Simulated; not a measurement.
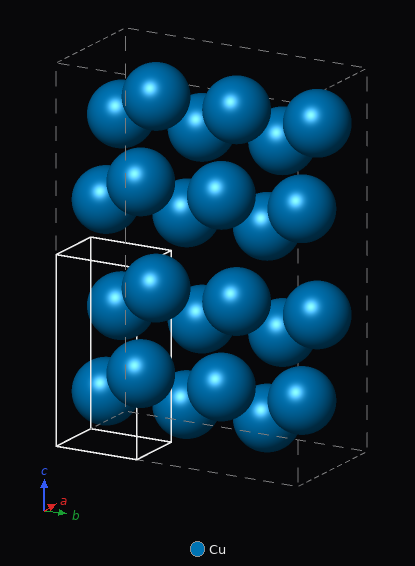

Shown here is a spheres-only view of the crystal, taken from a general direction. Shown are 2×3×2 repeats of the conventional unit cell, one of them outlined in solid lines. Cell: a = 2.564 Å, b = 2.564 Å, c = 4.206 Å, α = 90.00°, β = 90.00°, γ = 120.00°.

The element is copper. It belongs to space group P6_3/mmc (No. 194) and has a primitive hexagonal lattice. The arrangement is known as hexagonal close-packed (Mg type). The cell holds two atoms. Each Cu has twelve Cu in an anticuboctahedral arrangement at about 2.6 Å.

Provenance: a structure listed in the Materials Project, with elements exchanged, so it need not be a known form of the compound. What is shown is the relaxed result from DFT PBE, scalar-relativistic, plane waves, PAW.

Timing: the PBE cell relaxation behind this (8 atoms in its input) needed 4.2 min on one thread of Arm Neoverse V1, with a peak memory of 0.88 GiB. The host was shared with other jobs. The program was a development build.
